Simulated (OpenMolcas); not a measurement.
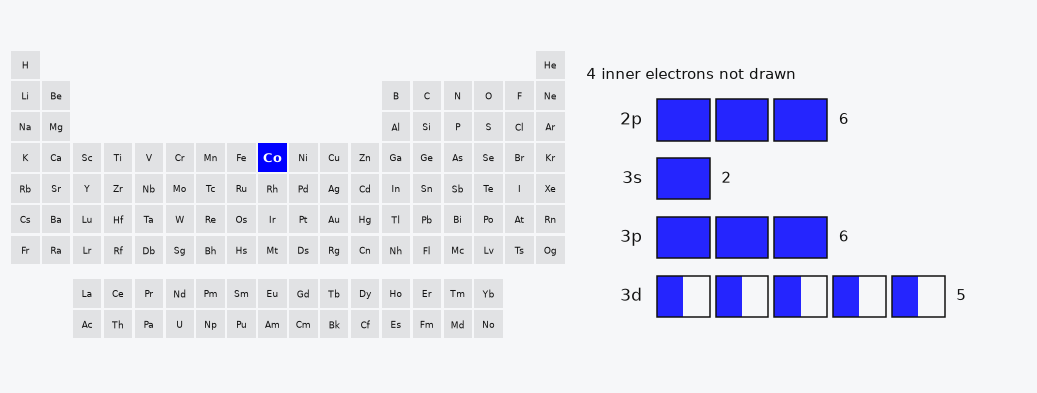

Left, the place of cobalt in the periodic table; right, the outer shells of the leading configuration of the lowest level: a box for each of the 2l + 1 orbitals, shaded by the share of the shell that is filled, with the electron count at the right.

**Co⁴⁺: multiconfigurational calculation (part 1 of 2)**

System: Co⁴⁺, among 5 point charges of −2 e at 2.04 Å, square pyramid (C4v), axial distortion 1.25, whose field is part of the energies.
Method: state-averaged CASSCF, active space 5 electrons in the shell 3d, basis ANO-RCC-VDZP, DKH2 scalar Hamiltonian, spin-orbit coupling by RASSI with atomic mean-field integrals (OpenMolcas).

### The input
```
&GATEWAY
Coord
1

Co 0.0 0.0 0.0
Basis=ANO-RCC-VDZP
Group=NoSym
NoMove
AngMom=0.0 0.0 0.0
AMFI
XField
5 Angstrom 0
2.040000 0.000000 0.000000 -2.000000
0.000000 2.040000 0.000000 -2.000000
-2.040000 0.000000 0.000000 -2.000000
0.000000 -2.040000 0.000000 -2.000000
0.000000 0.000000 2.550000 -2.000000
&SEWARD
&RASSCF
FileOrb=start.orb
Symmetry=1
Spin=6
nActEl=5 0 0
Inactive=9
Ras2=5
CIRoot=1 1 1
SDav=1
CIMx=300
Iter=120 100
PrWF=0.3
OrbListing=Nothing
MaxOrb=0
>>> COPY $Project.JobIph JOB001
&RASSCF
FileOrb=start.orb
Symmetry=1
Spin=4
nActEl=5 0 0
Inactive=9
Ras2=5
CIRoot=24 24 1
SDav=24
CIMx=300
Iter=120 100
PrWF=0.3
OrbListing=Nothing
MaxOrb=0
>>> COPY $Project.JobIph JOB002
&RASSCF
FileOrb=start.orb
Symmetry=1
Spin=2
nActEl=5 0 0
Inactive=9
Ras2=5
CIRoot=75 75 1
SDav=75
CIMx=300
Iter=120 100
PrWF=0.3
OrbListing=Nothing
MaxOrb=0
>>> COPY $Project.JobIph JOB003
&RASSI
NrOfJobIphs=3 1 24 75
1
1 2 3 4 5 6 7 8 9 10 11 12 13 14 15 16 17 18 19 20 21 22 23 24
1 2 3 4 5 6 7 8 9 10 11 12 13 14 15 16 17 18 19 20 21 22 23 24 25 26 27
28 29 30 31 32 33 34 35 36 37 38 39 40 41 42 43 44 45 46 47 48 49 50 51
52 53 54 55 56 57 58 59 60 61 62 63 64 65 66 67 68 69 70 71 72 73 74 75
IphNames
JOB001
JOB002
JOB003
EJob
SpinOrbit
DIPRint=1.0
SOCoupling=1000.0
Subsets=2
Property=9
'ANGMOM' 1 'ANGMOM' 2 'ANGMOM' 3 'MLTPL  1' 1 'MLTPL  1' 2 'MLTPL  1' 3
'AMFI' 1 'AMFI' 2 'AMFI' 3
SOProperty=3
'ANGMOM' 1 'ANGMOM' 2 'ANGMOM' 3
```

The file start.orb holds starting orbitals from an earlier step. A driver script formed the levels outside the program, from RASSI's spin-orbit matrix and the active-space energies, averaged over the components of each term or state.

Run as:
```bash
OMP_NUM_THREADS=1 MOLCAS_MEM=1689 MOLCAS_PROJECT=a pymolcas a.inp > a.log  # once for each step of the input, in one work folder
```

### The program's output (extracts)
```
--- SEWARD ---
Basis set label: CO.ANO-RCC...5S4P2D1F.

      Electronic valence basis set:
      ------------------
      Associated Effective Charge  27.000000 au
      Associated Actual Charge     27.000000 au
      Nuclear Model: Point charge

      Shell  nPrim  nBasis  Cartesian Spherical Contaminant
         s      21       5        X
         p      15       4        X
         d      10       2                 X
         f       6       1                 X
                  Relativistic Douglas-Kroll-Hess integrals:
                    - DKH order of Hamiltonian: 2
                    - DKH order of Properties : 0
                  Atomic mean-field integrals
--- RASSCF ---
Wave function specifications:
      -----------------------------

      Number of closed shell electrons          18
      Number of electrons in active shells       5
      Max number of holes in RAS1 space          0
      Max nr of electrons in RAS3 space          0
      Number of inactive orbitals                9
      Number of active orbitals                  5
      Number of secondary orbitals              20
      Spin quantum number                      2.5
      State symmetry                             1
Orbital specifications:
      -----------------------

      Symmetry species                           1
                                                 a
      Frozen orbitals                            0
      Inactive orbitals                          9
      Active orbitals                            5
      RAS1 orbitals                              0
      RAS2 orbitals                              5
      RAS3 orbitals                              0
      Secondary orbitals                        20
      Deleted orbitals                           0
      Number of basis functions                 34
      Number of CSFs                             1
      Number of root(s) required                 1
      Iter CI   SX   CI       RASSCF       Energy    max ROT     max BLB   max BLB  Level Ln srch  Step   QN
          iter iter root      energy       change     param      element    value   shift minimum  type update
 Nr of preliminary CI iterations:   1
      Total energies have been shifted. Add                -1000.00 au
        1   1    7    1  -397.22802790    0.00E+00  -2.28E-01*   7  20 1 -7.29E-01*  0.00   0.00    SX    NO
        2   1    7    1  -397.97129574   -7.43E-01* -2.85E-02    9  22 1  3.27E-01*  0.00   0.00    SX    NO
        3   1    7    1  -397.99655880   -2.53E-02*  2.55E-02    7  20 1 -5.65E-02*  0.00   0.00    SX    NO
        4   1    6    1  -397.99993701   -3.38E-03* -1.21E-02    9  22 1  4.11E-02*  0.00   0.00    SX    NO
        5   1    6    1  -398.00078005   -8.43E-04* -4.27E-03    7  20 1 -2.03E-02*  0.00   0.65    QN   YES
        6   1    5    1  -398.00112328   -3.43E-04*  1.54E-04   12  25 1  3.68E-04*  0.00   1.03    QN   YES
        7   1    5    1  -398.00112356   -2.77E-07*  8.32E-05   12  16 1  6.62E-05   0.00   0.97    QN   YES
        8   1    4    1  -398.00112356   -3.56E-09   2.82E-05   12  16 1 -3.47E-05   0.00   0.67    QN   YES
      Convergence after  8 iterations
        9   1    4    1  -398.00112356   -1.31E-09   2.82E-05    9  12 1  2.80E-06   0.00   0.67    QN   YES
      Natural orbitals and occupation numbers for root  1
      sym 1:   1.000000   1.000000   1.000000   1.000000   1.000000
::    RASSCF root number  1 Total energy:  -1398.00112356
--- RASSCF ---
Wave function specifications:
      -----------------------------

      Number of closed shell electrons          18
      Number of electrons in active shells       5
      Max number of holes in RAS1 space          0
      Max nr of electrons in RAS3 space          0
      Number of inactive orbitals                9
      Number of active orbitals                  5
      Number of secondary orbitals              20
      Spin quantum number                      1.5
      State symmetry                             1
Orbital specifications:
      -----------------------

      Symmetry species                           1
                                                 a
      Frozen orbitals                            0
      Inactive orbitals                          9
      Active orbitals                            5
      RAS1 orbitals                              0
      RAS2 orbitals                              5
      RAS3 orbitals                              0
      Secondary orbitals                        20
      Deleted orbitals                           0
      Number of basis functions                 34
      Number of CSFs                            24
      Number of root(s) required                24
      Iter CI   SX   CI       RASSCF       Energy    max ROT     max BLB   max BLB  Level Ln srch  Step   QN
          iter iter root      energy       change     param      element    value   shift minimum  type update
 Nr of preliminary CI iterations:   1
      Total energies have been shifted. Add                -1000.00 au
        1   1    7    0  -397.75609927    0.00E+00  -1.40E-02   10  23 1 -2.54E-02*  0.00   0.00    SX    NO
        2   1    6    0  -397.75722261   -1.12E-03* -5.08E-03    8  20 1 -2.07E-02*  0.00   0.00    SX    NO
        3   1    6    0  -397.75739698   -1.74E-04* -2.93E-03    8  20 1  8.78E-03*  0.00   0.00    SX    NO
        4   1    6    0  -397.75744345   -4.65E-05* -1.53E-03    9  21 1 -4.86E-03*  0.00   0.00    SX    NO
        5   1    6    0  -397.75745651   -1.31E-05* -5.29E-04    9  21 1  2.55E-03*  0.00   0.65    QN   YES
        6   1    3    0  -397.75746158   -5.06E-06*  7.95E-06   12  16 1  5.94E-06   0.00   1.00    QN   YES
        7   1    3    0  -397.75746158   -4.41E-11  -2.77E-06   12  16 1 -3.07E-06   0.00   0.71    QN   YES
      Convergence after  7 iterations
        8   1    3    0  -397.75746158   -9.55E-12  -2.77E-06    7  22 1 -1.19E-07   0.00   0.71    QN   YES
      Natural orbitals and occupation numbers for root  1
      sym 1:   0.954383   1.340854   1.001107   1.044574   0.659083
      Natural orbitals and occupation numbers for root  2
      sym 1:   0.954383   1.044574   0.659083   1.340854   1.001107
      Natural orbitals and occupation numbers for root  3
      sym 1:   1.232080   1.000000   1.000000   1.000000   0.767920
::    RASSCF root number  1 Total energy:  -1397.81318294
::    RASSCF root number  2 Total energy:  -1397.81318294
::    RASSCF root number  3 Total energy:  -1397.81245351
::    RASSCF root number  4 Total energy:  -1397.81109735
::    RASSCF root number  5 Total energy:  -1397.81045754
::    RASSCF root number  6 Total energy:  -1397.81045754
::    RASSCF root number  7 Total energy:  -1397.80968071
::    RASSCF root number  8 Total energy:  -1397.80924454
::    RASSCF root number  9 Total energy:  -1397.80730994
::    RASSCF root number 10 Total energy:  -1397.78760940
::    RASSCF root number 11 Total energy:  -1397.78760940
::    RASSCF root number 12 Total energy:  -1397.77582594
::    RASSCF root number 13 Total energy:  -1397.76922121
::    RASSCF root number 14 Total energy:  -1397.76729125
::    RASSCF root number 15 Total energy:  -1397.76041437
::    RASSCF root number 16 Total energy:  -1397.75579814
::    RASSCF root number 17 Total energy:  -1397.75579814
::    RASSCF root number 18 Total energy:  -1397.67970659
::    RASSCF root number 19 Total energy:  -1397.67696123
::    RASSCF root number 20 Total energy:  -1397.67696123
::    RASSCF root number 21 Total energy:  -1397.67444069
::    RASSCF root number 22 Total energy:  -1397.67269734
::    RASSCF root number 23 Total energy:  -1397.67269734
::    RASSCF root number 24 Total energy:  -1397.66897861
--- RASSCF ---
Wave function specifications:
      -----------------------------

      Number of closed shell electrons          18
      Number of electrons in active shells       5
      Max number of holes in RAS1 space          0
      Max nr of electrons in RAS3 space          0
      Number of inactive orbitals                9
      Number of active orbitals                  5
      Number of secondary orbitals              20
      Spin quantum number                      0.5
      State symmetry                             1
Orbital specifications:
      -----------------------

      Symmetry species                           1
                                                 a
      Frozen orbitals                            0
      Inactive orbitals                          9
      Active orbitals                            5
      RAS1 orbitals                              0
      RAS2 orbitals                              5
      RAS3 orbitals                              0
      Secondary orbitals                        20
      Deleted orbitals                           0
      Number of basis functions                 34
      Number of CSFs                            75
      Number of root(s) required                75
      Iter CI   SX   CI       RASSCF       Energy    max ROT     max BLB   max BLB  Level Ln srch  Step   QN
          iter iter root      energy       change     param      element    value   shift minimum  type update
 Nr of preliminary CI iterations:   1
      Total energies have been shifted. Add                -1000.00 au
        1   1    6    0  -397.61208791    0.00E+00  -8.31E-03   13  26 1 -1.50E-02*  0.00   0.00    SX    NO
        2   1    6    0  -397.61250111   -4.13E-04* -2.95E-03    9  21 1 -1.26E-02*  0.00   0.00    SX    NO
        3   1    6    0  -397.61256428   -6.32E-05* -1.72E-03    9  21 1  5.29E-03*  0.00   0.00    SX    NO
        4   1    6    0  -397.61258107   -1.68E-05* -8.88E-04    9  21 1 -2.94E-03*  0.00   0.00    SX    NO
        5   1    5    0  -397.61258575   -4.68E-06* -3.07E-04    9  21 1  1.53E-03*  0.00   0.65    QN   YES
        6   1    3    0  -397.61258755   -1.80E-06* -1.26E-06   13  26 1 -1.10E-06   0.00   1.00    QN   YES
        7   1    2    0  -397.61258755   -2.73E-12  -4.01E-07   10  16 1 -4.12E-07   0.00   0.60    QN   YES
      Convergence after  7 iterations
        8   1    2    0  -397.61258755    0.00E+00  -4.01E-07    7  22 1 -4.71E-08   0.00   0.60    QN   YES
      Natural orbitals and occupation numbers for root  1
      sym 1:   1.229626   1.229626   1.052458   0.663506   0.824783
      Natural orbitals and occupation numbers for root  2
      sym 1:   1.071158   1.268236   1.041398   0.936790   0.682419
      Natural orbitals and occupation numbers for root  3
      sym 1:   1.268236   1.071158   1.041398   0.682419   0.936790
::    RASSCF root number  1 Total energy:  -1397.73092358
::    RASSCF root number  2 Total energy:  -1397.73048803
::    RASSCF root number  3 Total energy:  -1397.73048803
::    RASSCF root number  4 Total energy:  -1397.72968623
::    RASSCF root number  5 Total energy:  -1397.72931173
::    RASSCF root number  6 Total energy:  -1397.72924821
::    RASSCF root number  7 Total energy:  -1397.72918722
::    RASSCF root number  8 Total energy:  -1397.72918722
::    RASSCF root number  9 Total energy:  -1397.72826923
::    RASSCF root number 10 Total energy:  -1397.72766889
::    RASSCF root number 11 Total energy:  -1397.72766889
::    RASSCF root number 12 Total energy:  -1397.72746320
::    RASSCF root number 13 Total energy:  -1397.72745911
::    RASSCF root number 14 Total energy:  -1397.69993350
::    RASSCF root number 15 Total energy:  -1397.69509158
::    RASSCF root number 16 Total energy:  -1397.69509158
::    RASSCF root number 17 Total energy:  -1397.69349714
::    RASSCF root number 18 Total energy:  -1397.69255286
::    RASSCF root number 19 Total energy:  -1397.68856787
::    RASSCF root number 20 Total energy:  -1397.68809696
::    RASSCF root number 21 Total energy:  -1397.68809696
::    RASSCF root number 22 Total energy:  -1397.68589084
::    RASSCF root number 23 Total energy:  -1397.68589084
::    RASSCF root number 24 Total energy:  -1397.68173992
::    RASSCF root number 25 Total energy:  -1397.67737892
::    RASSCF root number 26 Total energy:  -1397.67622909
::    RASSCF root number 27 Total energy:  -1397.67603583
::    RASSCF root number 28 Total energy:  -1397.67603583
::    RASSCF root number 29 Total energy:  -1397.67587036
::    RASSCF root number 30 Total energy:  -1397.67549570
```

(Continued in part 2.) Outcome of the run: converged.

The OpenMolcas run behind this needed 34 s on one thread of Arm Neoverse V1. The host was shared with other jobs.
